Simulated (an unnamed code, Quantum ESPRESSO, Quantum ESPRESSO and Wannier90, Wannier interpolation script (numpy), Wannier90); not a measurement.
# FeCo: intrinsic Hall effects

Wanted: a Wannier model of FeCo with spin–orbit coupling, checked against the run, and its Hall response.

Calculated with Quantum ESPRESSO and Wannier90; PBE, plane waves, spinors with spin–orbit coupling; Wannier interpolation.

## Step 1: Set-up

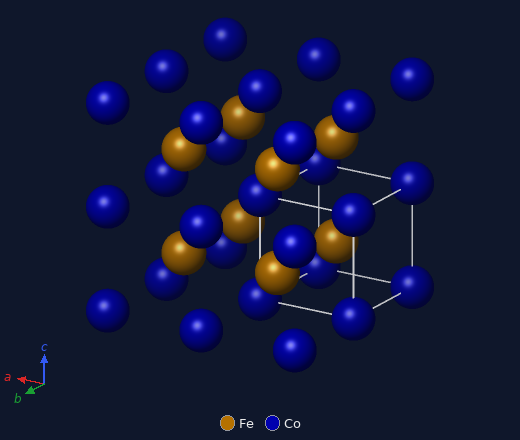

The cell as given, from a free direction (iron orange, cobalt blue). 2×2×2 cells are drawn. Some periodic images of atoms are drawn too.

The cell is taken from the Crystallography Open Database. 

## Step 2: The state with spin–orbit coupling

Anomalous and spin Hall currents need spin–orbit coupling here, so the states are spinors from the start. The run fixes the density and the energy scale for the windows of the Wannier step. With the coupling on, the direction of the moments lowers the symmetry and decides which components may be finite.

Starting order: parallel moments, majority spin along (0.71, 0.71, 0.00).

Input file scf.in:

```
&control
  calculation = 'scf', prefix = 'w', outdir = './tmp', pseudo_dir = './pseudo'
/
&system
  ibrav = 0, nat = 2, ntyp = 2
  ecutwfc = 82
  occupations = 'smearing', smearing = 'fd', degauss = 0.003675
  nbnd = 55
  noncolin = .true., lspinorb = .true.
  starting_magnetization(1) = 0.263, angle1(1) = 90.0000, angle2(1) = 45.0000
  starting_magnetization(2) = 0.159, angle1(2) = 90.0000, angle2(2) = 45.0000
/
&electrons
  conv_thr = 1e-09, mixing_beta = 0.4, mixing_mode = 'plain', electron_maxstep = 100
/
CELL_PARAMETERS angstrom
 2.85700000 0.00000000 0.00000000
 0.00000000 2.85700000 0.00000000
 0.00000000 0.00000000 2.85700000
ATOMIC_SPECIES
 Fe 1.0 Fe.upf
 Co 1.0 Co.upf
ATOMIC_POSITIONS crystal
 Fe 0.50000000 0.50000000 0.50000000
 Co 0.00000000 0.00000000 0.00000000
K_POINTS automatic
 7 7 7 0 0 0
```

Command:

```
OMP_NUM_THREADS=1 mpirun -n 4 pw.x -nk 4 -in scf.in > scf.out
```

What it wrote:

```text
[excerpt: banner, timings and solver notes left out]
Program PWSCF v.7.5 starts
     bravais-lattice index     =            0
     lattice parameter (alat)  =       5.3989  a.u.
     unit-cell volume          =     157.3719 (a.u.)^3
     number of atoms/cell      =            2
     number of atomic types    =            2
     number of electrons       =        33.00
     number of Kohn-Sham states=           55
     kinetic-energy cutoff     =      82.0000  Ry
     charge density cutoff     =     328.0000  Ry
     scf convergence threshold =      1.0E-09
     mixing beta               =       0.4000
     number of iterations used =            8  plain     mixing
     Exchange-correlation= PBE
                           (   1   4   3   4   0   0   0)
     Noncollinear calculation with spin-orbit
     celldm(1)=   5.398948  celldm(2)=   0.000000  celldm(3)=   0.000000
     celldm(4)=   0.000000  celldm(5)=   0.000000  celldm(6)=   0.000000
     crystal axes: (cart. coord. in units of alat)
               a(1) = (   1.000000   0.000000   0.000000 )
               a(2) = (   0.000000   1.000000   0.000000 )
               a(3) = (   0.000000   0.000000   1.000000 )
     reciprocal axes: (cart. coord. in units 2 pi/alat)
               b(1) = (  1.000000  0.000000  0.000000 )
               b(2) = (  0.000000  1.000000  0.000000 )
               b(3) = (  0.000000  0.000000  1.000000 )
     PseudoPot. # 1 for Fe read from file:
     ./pseudo/Fe.upf
     Pseudo is Norm-conserving + core correction, Zval = 16.0
     Generated using ONCVPSP code by D. R. Hamann
     PseudoPot. # 2 for Co read from file:
     ./pseudo/Co.upf
     Pseudo is Norm-conserving + core correction, Zval = 17.0
     Generated using ONCVPSP code by D. R. Hamann
     atomic species   valence    mass     pseudopotential
     Fe               16.00     1.00000     Fe( 1.00)
     Co               17.00     1.00000     Co( 1.00)
      8 Sym. Ops., with inversion, found
   Cartesian axes
     site n.     atom                  positions (alat units)
         1        Fe     tau(   1) = (   0.5000000   0.5000000   0.5000000  )
         2        Co     tau(   2) = (   0.0000000   0.0000000   0.0000000  )
     number of k points=    64  Fermi-Dirac smearing, width (Ry)=  0.0037
                       cart. coord. in units 2pi/alat
        k(    1) = (   0.0000000   0.0000000   0.0000000), wk =   0.0029155
        k(    2) = (   0.0000000   0.0000000   0.1428571), wk =   0.0058309
[... cut ...]
    15.9149  15.9261  16.3330  16.3747  16.4131  16.4666  16.4948  16.5803
    19.0053  19.0387  19.5828  19.8921  20.7861  22.2024  22.3150  23.3923
    24.7685  25.9379  26.3588  27.2917  28.5777  29.2269  30.5592  31.1369
    31.3602  31.8691  33.3564  33.9002  46.5772  46.6354  47.6818
          k =-0.2857 0.4286 0.4286 (  1968 PWs)   bands (ev):
   -77.9391 -76.0248 -70.6022 -67.4555 -42.1684 -41.7055 -40.6818 -39.4726
   -39.0077 -38.6574 -37.4135 -36.9450 -36.2607 -33.8215 -33.3499 -32.9754
    13.5777  13.8803  14.1350  14.1985  15.0656  15.0921  15.1079  15.3124
    15.9106  15.9268  16.3376  16.3819  16.4000  16.4717  16.4945  16.5791
    19.0061  19.0382  19.5827  19.8922  20.7858  22.2024  22.3153  23.3921
    24.7684  25.9380  26.3587  27.2918  28.5777  29.2269  30.5598  31.1333
    31.3637  31.8685  33.3563  33.9002  46.5772  46.6354  47.6821
          k = 0.4286-0.4286 0.4286 (  1944 PWs)   bands (ev):
   -77.9381 -76.0238 -70.6006 -67.4538 -42.1697 -41.7096 -40.6824 -39.4744
   -39.0127 -38.6584 -37.4186 -36.9538 -36.2655 -33.8270 -33.3601 -32.9808
    13.9526  14.1303  14.1305  14.6112  14.6174  14.6416  15.5937  15.7785
    15.7791  15.9728  16.1889  16.1891  16.3951  16.3956  16.4418  16.4430
    19.0256  19.0256  19.9048  19.9050  22.7032  23.9459  24.6867  24.6867
    25.6757  25.6759  26.5940  27.3237  27.4858  27.4862  28.2982  28.2992
    28.7157  29.2836  30.3801  31.0288  51.3746  51.3845  51.4105
     the Fermi energy is    18.4145 ev
!    total energy              =    -556.69030472 Ry
     estimated scf accuracy    <          8.3E-10 Ry
     smearing contrib. (-TS)   =      -0.00072981 Ry
     internal energy E=F+TS    =    -556.68957491 Ry
     The total energy is F=E-TS. E is the sum of the following terms:
     one-electron contribution =    -238.00835664 Ry
     hartree contribution      =     140.18202310 Ry
     xc contribution           =     -91.64717192 Ry
     ewald contribution        =    -367.21606944 Ry
     total magnetization       =     3.22     3.22     0.00 Bohr mag/cell
     absolute magnetization    =     4.89 Bohr mag/cell
     convergence has been achieved in  12 iterations
     XML data file, charge density, pseudopotentials, collected wavefunctions
     Called by init_run:
     Called by electrons:
     Called by c_bands:
     Called by *egterg:
     Called by h_psi:
                                        0.00s GPU  (     646 calls)
     General routines
     Parallel routines
=------------------------------------------------------------------------------=
   JOB DONE.
=------------------------------------------------------------------------------=
=------------------------------------------------------------------------------=
   JOB DONE.
=------------------------------------------------------------------------------=
```

Run time: 93 s. Hardware: 4 MPI ranks of Arm Neoverse N1, shared host.

Read from the output:

```yaml
fermi_energy: 18.41 eV
magnetization: 3.22, 3.22, 0 μB
absolute_magnetization: 4.89 μB
```

Spin moment in the sphere by atom:

| atom | x (μB) | y (μB) | z (μB) | size |
| --- | --- | --- | --- | --- |
| Fe1 | 2.03 | 2.03 | 0.00 | 2.87 |
| Co2 | 1.29 | 1.29 | 0.00 | 1.82 |

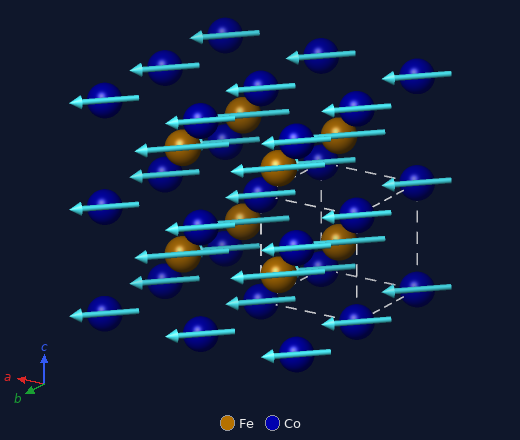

Spin moment in the sphere as arrows, the longest 2.87 μB. 2×2×2 cells are drawn. Some periodic images of atoms are drawn too.

The run ends ferromagnetic, in the typed pattern.

## Step 3: Reference path

A path that lies mostly off the mesh serves as the test of the interpolation.

Input file bands.in:

```
&control
  calculation = 'bands', prefix = 'w', outdir = './tmp', pseudo_dir = './pseudo', verbosity = 'low'
/
&system
  ibrav = 0, nat = 2, ntyp = 2
  ecutwfc = 82
  occupations = 'smearing', smearing = 'fd', degauss = 0.003675
  nbnd = 55
  noncolin = .true., lspinorb = .true.
  starting_magnetization(1) = 0.263, angle1(1) = 90.0000, angle2(1) = 45.0000
  starting_magnetization(2) = 0.159, angle1(2) = 90.0000, angle2(2) = 45.0000
/
&electrons
  conv_thr = 1e-09, mixing_beta = 0.4, mixing_mode = 'plain', electron_maxstep = 100, diago_full_acc = .true.
/
CELL_PARAMETERS angstrom
 2.85700000 0.00000000 0.00000000
 0.00000000 2.85700000 0.00000000
 0.00000000 0.00000000 2.85700000
ATOMIC_SPECIES
 Fe 1.0 Fe.upf
 Co 1.0 Co.upf
ATOMIC_POSITIONS crystal
 Fe 0.50000000 0.50000000 0.50000000
 Co 0.00000000 0.00000000 0.00000000
K_POINTS crystal_b
6
 0.00000000 0.00000000 0.00000000 10
 0.00000000 0.50000000 0.00000000 10
 0.50000000 0.50000000 0.00000000 10
 0.00000000 0.00000000 0.00000000 10
 0.50000000 0.50000000 0.50000000 10
 0.00000000 0.50000000 0.00000000 10
```

Command:

```
OMP_NUM_THREADS=1 mpirun -n 4 pw.x -nk 4 -in bands.in > bands.out
```

What it wrote:

```text
[excerpt: banner, timings and solver notes left out]
[banner, memory and clock lines left out]
     bravais-lattice index     =            0
     lattice parameter (alat)  =       5.3989  a.u.
     unit-cell volume          =     157.3719 (a.u.)^3
     number of atoms/cell      =            2
     number of atomic types    =            2
     number of electrons       =        33.00
     number of Kohn-Sham states=           55
     kinetic-energy cutoff     =      82.0000  Ry
     charge density cutoff     =     328.0000  Ry
     Exchange-correlation= PBE
[...]
-77.9427 -76.0289 -70.6094 -67.4636 -42.1505 -41.6968 -40.6591 -39.4530
   -38.9990 -38.6324 -37.3898 -36.9362 -36.2311 -33.7930 -33.3399 -32.9397
    12.9861  13.0792  13.4836  13.6359  14.4562  14.6425  15.3844  15.4297
    15.7257  15.7794  16.0924  16.3681  16.7403  17.2189  17.2965  17.3016
    17.4174  17.5471  18.0399  18.1303  18.1688  19.1316  19.5477  20.5071
    33.9858  34.0991  34.1392  34.2468  34.5631  34.6023  34.6747  34.7244
    34.8291  34.9485  34.9538  35.7497  36.7390  37.1087  37.2147
     XML data file, pseudopotentials, collected wavefunctions
                                        0.00s GPU  (     455 calls)
                                        0.00s GPU  (     455 calls)
```

Run time: 42 s. Hardware: 4 MPI ranks; 2.8 min of CPU time.

## Step 4: Non-self-consistent run

This interface needs every point of a uniform mesh, without symmetry, and many empty states for the outer window.

Input file nscf.in:

```
&control
  calculation = 'nscf', prefix = 'w', outdir = './tmp', pseudo_dir = './pseudo', verbosity = 'low'
/
&system
  ibrav = 0, nat = 2, ntyp = 2
  ecutwfc = 82
  occupations = 'smearing', smearing = 'fd', degauss = 0.003675
  nbnd = 90
  noncolin = .true., lspinorb = .true.
  starting_magnetization(1) = 0.263, angle1(1) = 90.0000, angle2(1) = 45.0000
  starting_magnetization(2) = 0.159, angle1(2) = 90.0000, angle2(2) = 45.0000
  nosym = .true., noinv = .true.
/
&electrons
  conv_thr = 1e-09, mixing_beta = 0.4, mixing_mode = 'plain', electron_maxstep = 100, diago_full_acc = .true.
/
CELL_PARAMETERS angstrom
 2.85700000 0.00000000 0.00000000
 0.00000000 2.85700000 0.00000000
 0.00000000 0.00000000 2.85700000
ATOMIC_SPECIES
 Fe 1.0 Fe.upf
 Co 1.0 Co.upf
ATOMIC_POSITIONS crystal
 Fe 0.50000000 0.50000000 0.50000000
 Co 0.00000000 0.00000000 0.00000000
K_POINTS crystal
125
 0.0000000000 0.0000000000 0.0000000000 0.00800000
 0.0000000000 0.0000000000 0.2000000000 0.00800000
 0.0000000000 0.0000000000 0.4000000000 0.00800000
 ... (the rest of the uniform mesh)
```

Command:

```
OMP_NUM_THREADS=1 mpirun -n 4 pw.x -nk 4 -in nscf.in > nscf.out
```

What it wrote:

```text
[excerpt: banner, timings and solver notes left out]
[banner, memory and clock lines left out]
     bravais-lattice index     =            0
     lattice parameter (alat)  =       5.3989  a.u.
     unit-cell volume          =     157.3719 (a.u.)^3
     number of atoms/cell      =            2
     number of atomic types    =            2
     number of electrons       =        33.00
     number of Kohn-Sham states=           90
     kinetic-energy cutoff     =      82.0000  Ry
     charge density cutoff     =     328.0000  Ry
[...]
new r_m :   0.3572 (alat units)  1.9287 (a.u.) for type    2
     The potential is recalculated from file :
     ./tmp/w.save/charge-density
     Starting wfcs are   40 randomized atomic wfcs +   50 random wfcs
     Band Structure Calculation
     End of band structure calculation
     Number of k-points >= 100: set verbosity='high' to print the bands.
     the Fermi energy is    18.4035 ev
     (compare with:    18.4145 eV, computed in scf)
     XML data file, pseudopotentials, collected wavefunctions
                                        0.00s GPU  (    1158 calls)
                                        0.00s GPU  (    1158 calls)
```

The job ended after 3.4 min (4 MPI ranks).

## Step 5: The interface to Wannier90

Overlaps between neighbouring points give spreads and the position operator; the spin matrices serve the spin current.

Input file pw2wan.in:

```
&inputpp
  outdir = './tmp', prefix = 'w', seedname = 'w'
  write_mmn = .true., write_amn = .true., write_spn = .true., spn_formatted = .true.
/
```

Command:

```
OMP_NUM_THREADS=1 mpirun -n 4 pw2wannier90.x -in pw2wan.in > pw2wannier90.out
```

What it wrote:

```text
[excerpt: banner, timings and solver notes left out]
[banner, memory and clock lines left out]
     Reading nscf_save data
     ./tmp/w.save/
     IMPORTANT: XC functional enforced from input :
     Exchange-correlation= PBE
                           (   1   4   3   4   0   0   0)
     Any further DFT definition will be discarded
     Please, verify this is what you really want
     Reading collected, re-writing distributed wavefunctions
      Spin CASE ( non-collinear )
  Wannier mode is: standalone
  -----------------
  *** Reading nnkp
  -----------------
[...]
0.500000    0.500000    0.500000  1  1  1    1.000000
[... cut ...]
  *** Compute  A projections
  Number of local k points =      125
  AMN calculated
  ---------------
  *** Compute  M
  ---------------
  Number of local k points =      125
  MMN calculated
  ------------------
  *** Compute  Spin
  ------------------
  Number of local k points =      125
  SPIN calculated
  *** Orbital terms are not computed
  *** SHC terms are not computed
  ----------------
  *** Write bands
  ----------------
  *** Plot info is not printed
  *** Parity info is not printed
  ------------
  *** Stop pp
  ------------
     Internal routines:
     Internal routines:
```

Run time: 55 s. Hardware: 4 MPI ranks.

## Step 6: Wannier90

The subspace is chosen for smoothness across the zone with the frozen states kept; with no localisation steps the functions are the projections of the trial orbitals on that subspace.

Input file w.win:

```
num_wann = 36
num_bands = 74
exclude_bands = 1-16
dis_win_max = 68.37
dis_froz_max = 21.41
dis_num_iter = 100
dis_conv_tol = 1e-7
dis_mix_ratio = 0.8
num_iter = 0
conv_tol = 1e-6
conv_window = 4
num_print_cycles = 50
guiding_centres = true
spinors = true
spn_formatted = true
write_u_matrices = true
begin projections
f=0.500000,0.500000,0.500000:s;p;d
f=0.000000,0.000000,0.000000:s;p;d
end projections
begin unit_cell_cart
ang
 2.85700000 0.00000000 0.00000000
 0.00000000 2.85700000 0.00000000
 0.00000000 0.00000000 2.85700000
end unit_cell_cart
begin atoms_frac
Fe 0.50000000 0.50000000 0.50000000
Co 0.00000000 0.00000000 0.00000000
end atoms_frac
mp_grid = 5 5 5
begin kpoints
 0.0000000000 0.0000000000 0.0000000000
 0.0000000000 0.0000000000 0.2000000000
 0.0000000000 0.0000000000 0.4000000000
 ... (the rest of the uniform mesh)
end kpoints
```

Command:

```
OMP_NUM_THREADS=1 mpirun -n 4 wannier90.x w > wannier90.out
```

What it wrote:

```text
[excerpt: banners, tables of k-points and intermediate centres left out]
                                    SYSTEM
                                    ------
                              Lattice Vectors (Ang)
                    a_1     2.857000   0.000000   0.000000
                    a_2     0.000000   2.857000   0.000000
                    a_3     0.000000   0.000000   2.857000
                   Unit Cell Volume:      23.32012  (Ang^3)
                        Reciprocal-Space Vectors (Ang^-1)
                    b_1     2.199225   0.000000   0.000000
                    b_2     0.000000   2.199225   0.000000
                    b_3     0.000000   0.000000   2.199225
 *----------------------------------------------------------------------------*
 |   Site       Fractional Coordinate          Cartesian Coordinate (Ang)     |
 +----------------------------------------------------------------------------+
 | fe   1   0.50000   0.50000   0.50000   |    1.42850   1.42850   1.42850    |
 | co   1   0.00000   0.00000   0.00000   |    0.00000   0.00000   0.00000    |
 *----------------------------------------------------------------------------*
                                ------------
                                K-POINT GRID
                                ------------
             Grid size =  5 x  5 x  5      Total points =  125
 *---------------------------------- MAIN ------------------------------------*
 |  Number of Wannier Functions               :                36             |
 |  Number of Objective Wannier Functions     :                36             |
 |  Number of input Bloch states              :                74             |
[... cut ...]
  WF centre and spread    4  (  1.428500,  1.428500,  1.428500 )     1.60894919
  WF centre and spread    5  (  1.428500,  1.428500,  1.428500 )     1.60895066
  WF centre and spread    6  (  1.428500,  1.428500,  1.428500 )     1.60895066
  WF centre and spread    7  (  1.428500,  1.428500,  1.428500 )     1.60895066
  WF centre and spread    8  (  1.428500,  1.428500,  1.428500 )     1.60895066
  WF centre and spread    9  (  1.428500,  1.428500,  1.428500 )     0.54241625
  WF centre and spread   10  (  1.428500,  1.428500,  1.428500 )     0.54241625
  WF centre and spread   11  (  1.428500,  1.428500,  1.428500 )     0.53572778
  WF centre and spread   12  (  1.428500,  1.428500,  1.428500 )     0.53572778
  WF centre and spread   13  (  1.428500,  1.428500,  1.428500 )     0.53572778
  WF centre and spread   14  (  1.428500,  1.428500,  1.428500 )     0.53572778
  WF centre and spread   15  (  1.428500,  1.428500,  1.428500 )     0.54241186
  WF centre and spread   16  (  1.428500,  1.428500,  1.428500 )     0.54241186
  WF centre and spread   17  (  1.428500,  1.428500,  1.428500 )     0.53572531
  WF centre and spread   18  (  1.428500,  1.428500,  1.428500 )     0.53572531
  WF centre and spread   19  (  0.000000,  0.000000, -0.000000 )     1.61563921
  WF centre and spread   20  ( -0.000000,  0.000000,  0.000000 )     1.61563921
  WF centre and spread   21  (  0.000000,  0.000000,  0.000000 )     1.55436738
  WF centre and spread   22  (  0.000000, -0.000000, -0.000000 )     1.55436738
  WF centre and spread   23  (  0.000000, -0.000000, -0.000000 )     1.55436576
  WF centre and spread   24  (  0.000000,  0.000000, -0.000000 )     1.55436576
  WF centre and spread   25  ( -0.000000,  0.000000,  0.000000 )     1.55436576
  WF centre and spread   26  ( -0.000000, -0.000000,  0.000000 )     1.55436576
  WF centre and spread   27  (  0.000000,  0.000000, -0.000000 )     0.50550140
  WF centre and spread   28  ( -0.000000,  0.000000, -0.000000 )     0.50550140
  WF centre and spread   29  (  0.000000,  0.000000, -0.000000 )     0.51319501
  WF centre and spread   30  (  0.000000, -0.000000, -0.000000 )     0.51319501
  WF centre and spread   31  (  0.000000, -0.000000, -0.000000 )     0.51319501
  WF centre and spread   32  (  0.000000,  0.000000,  0.000000 )     0.51319501
  WF centre and spread   33  (  0.000000, -0.000000, -0.000000 )     0.50550005
  WF centre and spread   34  (  0.000000, -0.000000,  0.000000 )     0.50550005
  WF centre and spread   35  ( -0.000000,  0.000000, -0.000000 )     0.51319259
  WF centre and spread   36  ( -0.000000,  0.000000,  0.000000 )     0.51319259
  Sum of centres and spreads ( 25.713000, 25.713000, 25.713000 )    36.04923927
         Spreads (Ang^2)       Omega I      =    19.668079600
        ================       Omega D      =     0.000003481
                               Omega OD     =    16.381156185
    Final Spread (Ang^2)       Omega Total  =    36.049239265
 Writing checkpoint file w.chk... done
 *---------------------------------------------------------------------------*
 |                               PLOTTING                                    |
 *---------------------------------------------------------------------------*
 *===========================================================================*
 *===========================================================================*
 All done: wannier90 exiting
```

This step gave:

```yaml
gauge_invariant_spread: 19.67 Å²
diagonal_spread: 3.48e-6 Å²
off_diagonal_spread: 16.38 Å²
total_spread: 36.05 Å²
```

[end of part 1 of 3]

[Logs and program files are shortened in this print: banners, set-up blocks, solver, clock and traceback lines can be left out without a mark of their own.]

[Logs are printed without paths, hosts, clocks, repeated set-up lines and the standing remarks that a program may print on its own settings, such as how far it seeks lower states.]

[Hosts, paths, dates, database ids (printed as entryN), source tags and the programs' standing remarks are cut or masked in the printed files.]

[Where a cell is said to come from a database of computed structures, the database is the Materials Project.]

[Lattice constants of own cells that a recipe calls measured were typed without a cited source.]
